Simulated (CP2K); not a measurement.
**C2H3F3 (1,1,1-trifluoroethane) at SVWN5/cc-pVDZ**

Aim: the energy change on altering one bond length of C2H3F3 (1,1,1-trifluoroethane) at SVWN5/cc-pVDZ, from 2 runs. 

The results are computed with CP2K 2026.2.

1 further run of the same task is left out (it didn't finish).

**Measured values to compare with.**

From NIST CCCBDB, for the gas: dipole moment 2.32 D.

How close the calculation comes is told below.

## 1. The system as given

C2H3F3: 8 atoms, total charge 0, spin state singlet. SMILES: `CC(F)(F)F`. Geometry: relaxed at PBE0-D4/def2-TZVP.

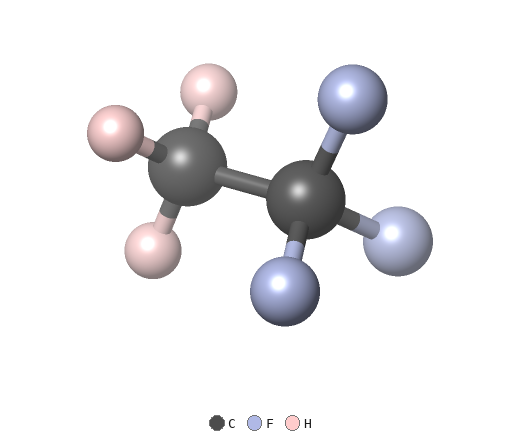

The structure, seen from a chosen angle (carbon dark grey, fluorine light blue, hydrogen pink).

## 2. A single-point energy at SVWN5/cc-pVDZ

job.inp reads:

```
&GLOBAL
  PROJECT_NAME job
  RUN_TYPE ENERGY
  PRINT_LEVEL MEDIUM
&END GLOBAL
&FORCE_EVAL
  METHOD QUICKSTEP
  &DFT
    BASIS_SET_FILE_NAME ./cc_pvdz.basis
    POTENTIAL_FILE_NAME POTENTIAL
    &QS
      METHOD GAPW
      EPS_DEFAULT 1.0E-10
    &END QS
    &MGRID
      CUTOFF 280
      REL_CUTOFF 50
      NGRIDS 4
    &END MGRID
    &POISSON
      PERIODIC NONE
      POISSON_SOLVER MULTIPOLE
    &END POISSON
    ! self-consistent field
    &SCF
      SCF_GUESS ATOMIC
      EPS_SCF 1.0E-07
      MAX_SCF 100
      ADDED_MOS 3
      &DIAGONALIZATION
        ALGORITHM STANDARD
      &END DIAGONALIZATION
      &MIXING
        METHOD DIRECT_P_MIXING
        ALPHA 0.4
      &END MIXING
    &END SCF
    ! functional
    &XC
      &XC_FUNCTIONAL
        &LDA_X
        &END LDA_X
        &LDA_C_VWN
        &END LDA_C_VWN
      &END XC_FUNCTIONAL
    &END XC
    &PRINT
      &MOMENTS
        PERIODIC F
        REFERENCE COM
        MAX_MOMENT 1
      &END MOMENTS
      &MO ON
        ENERGIES T
        OCCUPATION_NUMBERS T
        NDIGITS 6
        &EACH
          QS_SCF 0
        &END EACH
        ADD_LAST NUMERIC
      &END MO
      &LOWDIN ON
      &END LOWDIN
      &HIRSHFELD OFF
      &END HIRSHFELD
    &END PRINT
  &END DFT
  ! structure
  &SUBSYS
    ! box in angstrom
    &CELL
      ABC 10.2 9.6 10.1
      PERIODIC NONE
    &END CELL
    &COORD
      UNIT bohr
      C     -1.1629375    -0.2673962     0.8910059
      C      1.0537113     0.2076809    -0.8006770
      F      3.1989284    -0.7218754     0.1774453
      F      0.7468198    -0.8658725    -3.0759072
      F      1.4252314     2.6839780    -1.1903385
      H     -0.8345031     0.6345700     2.7115680
      H     -1.3946179    -2.2952614     1.1550006
      H     -2.8583997     0.5160842     0.0264562
    &END COORD
    &TOPOLOGY
      &CENTER_COORDINATES
      &END CENTER_COORDINATES
    &END TOPOLOGY
    &KIND C
      BASIS_SET cc-pVDZ
      POTENTIAL ALL
      LEBEDEV_GRID 194
      RADIAL_GRID 100
    &END KIND
    &KIND F
      BASIS_SET cc-pVDZ
      POTENTIAL ALL
      LEBEDEV_GRID 194
      RADIAL_GRID 100
    &END KIND
    &KIND H
      BASIS_SET cc-pVDZ
      POTENTIAL ALL
      LEBEDEV_GRID 194
      RADIAL_GRID 100
    &END KIND
  &END SUBSYS
&END FORCE_EVAL
```

Launch:

```console
$ OMP_NUM_THREADS=1 cp2k.psmp job.inp > job.out
```

What it wrote:

```text
CP2K| version string:                                       CP2K version 2026.2
[...]
 GLOBAL| Method name                                                        CP2K
[...]
 GLOBAL| Run type                                                         ENERGY
[...]
 DFT| Spin restricted Kohn-Sham (RKS) calculation                            RKS
 DFT| Multiplicity                                                             1
[...]
 DFT| Charge                                                                   0
[...]
 FUNCTIONAL| LDA_X:
[...]
 FUNCTIONAL| LDA_C_VWN:
[...]
 QS| Method:                                                                GAPW
[...]
 QS| Density cutoff [a.u.]:                                                140.0
[...]
 QS| Relative density cutoff [a.u.]:                                        25.0
[...]
                             - Atoms:                                          8
[...]
                             - Spherical basis functions:                     85
[...]
 Number of electrons:                                                         42
[...]
     1 P_Mix/Diag. 0.40E+00    0.3     0.98596846      -375.7017790312 -3.76E+02
[...]
    14 DIIS/Diag.  0.40E-07    0.3     0.00000009      -374.9618033119  7.39E-13
  *** SCF run converged in    14 steps ***
[...]
  Overlap energy of the core charge distribution:               0.00000286724831
  Self energy of the core charge distribution:               -376.14708416910514
  Core Hamiltonian energy:                                    -27.29516223610630
  Hartree energy:                                              84.58805011530717
  Exchange-correlation energy:                                -14.91355543053499
[...]
                     Mulliken Population Analysis
 #  Atom  Element  Kind  Atomic population                           Net charge
       1     C        1          6.166918                             -0.166918
       2     C        1          5.764287                              0.235713
       3     F        2          9.115382                             -0.115382
       4     F        2          9.115409                             -0.115409
       5     F        2          9.115141                             -0.115141
       6     H        3          0.907581                              0.092419
       7     H        3          0.907770                              0.092230
       8     H        3          0.907511                              0.092489
 # Total charge                             42.000000                  0.000000
[...]
  Dipole moment [Debye]
    X= -0.1578225E+01 Y= -0.3375660E+00 Z=  0.1204850E+01  Total=      2.0140527
 ENERGY| Total FORCE_EVAL ( QS ) energy [hartree]           -374.961803311947676
[...]
```

It took 5.1 s on 1 thread of AMD EPYC 9R45 (Zen 5), shared host; peak memory 0.58 GiB.

## 3. The distorted shape, same level

qs.inp reads:

```
&FORCE_EVAL
 METHOD QS
 &DFT
  BASIS_SET_FILE_NAME ./cc_pvdz.basis
  POTENTIAL_FILE_NAME POTENTIAL
  &QS
   METHOD GAPW
   EPS_DEFAULT 1.0E-10
  &END
  &MGRID
   CUTOFF 280
   REL_CUTOFF 50
   NGRIDS 4
  &END
  ! isolated system
  &POISSON
   PERIODIC NONE
   POISSON_SOLVER MULTIPOLE
  &END
  &SCF
   SCF_GUESS ATOMIC
   EPS_SCF 1.0E-07
   MAX_SCF 150
   ADDED_MOS 5
   &DIAGONALIZATION
    ALGORITHM STANDARD
   &END
   &MIXING
    METHOD DIRECT_P_MIXING
    ALPHA 0.4
   &END
  &END
  ! exchange and correlation
  &XC
   &XC_FUNCTIONAL
    &LDA_X
    &END
    &LDA_C_VWN
    &END
   &END
  &END
  &PRINT
   &MOMENTS
    PERIODIC F
    REFERENCE COM
    MAX_MOMENT 1
   &END
   &MO ON
    ENERGIES T
    OCCUPATION_NUMBERS T
    NDIGITS 6
    &EACH
     QS_SCF 0
    &END
    ADD_LAST NUMERIC
   &END
   &LOWDIN ON
   &END
   &HIRSHFELD OFF
   &END
  &END
 &END
 ! atoms, cell and kinds
 &SUBSYS
  &CELL
   ABC 10.8 9.8 10.5
   PERIODIC NONE
  &END
  &COORD
   UNIT bohr
   C     -2.2713336    -0.5049499     1.7369021
   C      1.0537113     0.2076809    -0.8006770
   F      3.1989284    -0.7218754     0.1774453
   F      0.7468198    -0.8658725    -3.0759072
   F      1.4252314     2.6839780    -1.1903385
   H     -1.9428992     0.3970163     3.5574642
   H     -2.5030141    -2.5328150     2.0008968
   H     -3.9667959     0.2785305     0.8723524
  &END
  &TOPOLOGY
   &CENTER_COORDINATES
   &END
  &END
  &KIND C
   BASIS_SET cc-pVDZ
   POTENTIAL ALL
   LEBEDEV_GRID 194
   RADIAL_GRID 100
  &END
  &KIND F
   BASIS_SET cc-pVDZ
   POTENTIAL ALL
   LEBEDEV_GRID 194
   RADIAL_GRID 100
  &END
  &KIND H
   BASIS_SET cc-pVDZ
   POTENTIAL ALL
   LEBEDEV_GRID 194
   RADIAL_GRID 100
  &END
 &END
&END

&GLOBAL
 PROJECT qs
 RUN_TYPE ENERGY
 PRINT_LEVEL MEDIUM
&END
```

Launch:

```console
$ OMP_NUM_THREADS=1 cp2k.psmp -i qs.inp -o qs.out
```

What it wrote:

```text
CP2K| version string:                                       CP2K version 2026.2
[...]
 GLOBAL| Method name                                                        CP2K
[...]
 GLOBAL| Run type                                                         ENERGY
[...]
 DFT| Spin restricted Kohn-Sham (RKS) calculation                            RKS
 DFT| Multiplicity                                                             1
[...]
 DFT| Charge                                                                   0
[...]
 FUNCTIONAL| LDA_X:
[...]
 FUNCTIONAL| LDA_C_VWN:
[...]
 QS| Method:                                                                GAPW
[...]
 QS| Density cutoff [a.u.]:                                                140.0
[...]
 QS| Relative density cutoff [a.u.]:                                        25.0
[...]
                             - Atoms:                                          8
[...]
                             - Spherical basis functions:                     85
[...]
 Number of electrons:                                                         42
[...]
     1 P_Mix/Diag. 0.40E+00    0.3     0.97852773      -375.3269802668 -3.75E+02
[...]
    16 DIIS/Diag.  0.51E-07    0.3     0.00000009      -374.8583711579 -1.14E-13
  *** SCF run converged in    16 steps ***
[...]
  Overlap energy of the core charge distribution:               0.00000274226926
  Self energy of the core charge distribution:               -376.14708416910514
  Core Hamiltonian energy:                                    -27.81024164258342
  Hartree energy:                                              85.11325077630859
  Exchange-correlation energy:                                -14.73265452273075
[...]
                     Mulliken Population Analysis
 #  Atom  Element  Kind  Atomic population                           Net charge
       1     C        1          6.285119                             -0.285119
       2     C        1          5.732806                              0.267194
       3     F        2          9.092905                             -0.092905
       4     F        2          9.092880                             -0.092880
       5     F        2          9.092576                             -0.092576
       6     H        3          0.901195                              0.098805
       7     H        3          0.901273                              0.098727
       8     H        3          0.901247                              0.098753
 # Total charge                             42.000000                  0.000000
[...]
  Dipole moment [Debye]
    X= -0.1226780E+01 Y= -0.2624470E+00 Z=  0.9367830E+00  Total=      1.5657046
 ENERGY| Total FORCE_EVAL ( QS ) energy [hartree]           -374.858371157945498
[...]
```

Run time: 6 s. Hardware: 1 thread of AMD EPYC 9R45 (Zen 5), shared host; peak memory 0.63 GiB.

## 4. Outcome

Level: SVWN5/cc-pVDZ.

```
                                                         quantity          value
                                        first shape: total energy  -374.96180 Eh
                                       first shape: dipole moment         2.01 D
                                         first shape: HOMO energy       -8.85 eV
                                         first shape: LUMO energy        1.26 eV
                                       first shape: HOMO–LUMO gap       10.11 eV
                                    distorted shape: total energy  -374.85837 Eh
                                   distorted shape: dipole moment         1.57 D
                                     distorted shape: HOMO energy       -7.25 eV
                                     distorted shape: LUMO energy       -2.32 eV
                                   distorted shape: HOMO–LUMO gap        4.94 eV
energy change with the C1–C2 bond stretched from 1.497 to 2.245 Å       2.815 eV
```

**Reading.** With the C1–C2 bond stretched from 1.497 to 2.245 Å the energy rises by 2.81 eV (65 kcal/mol). The first shape isn't relaxed at this level, so the change isn't measured from a minimum. Experiment gives 2.32 D for the dipole moment (NIST CCCBDB), so the computed value is 0.31 D (13 %) too low.
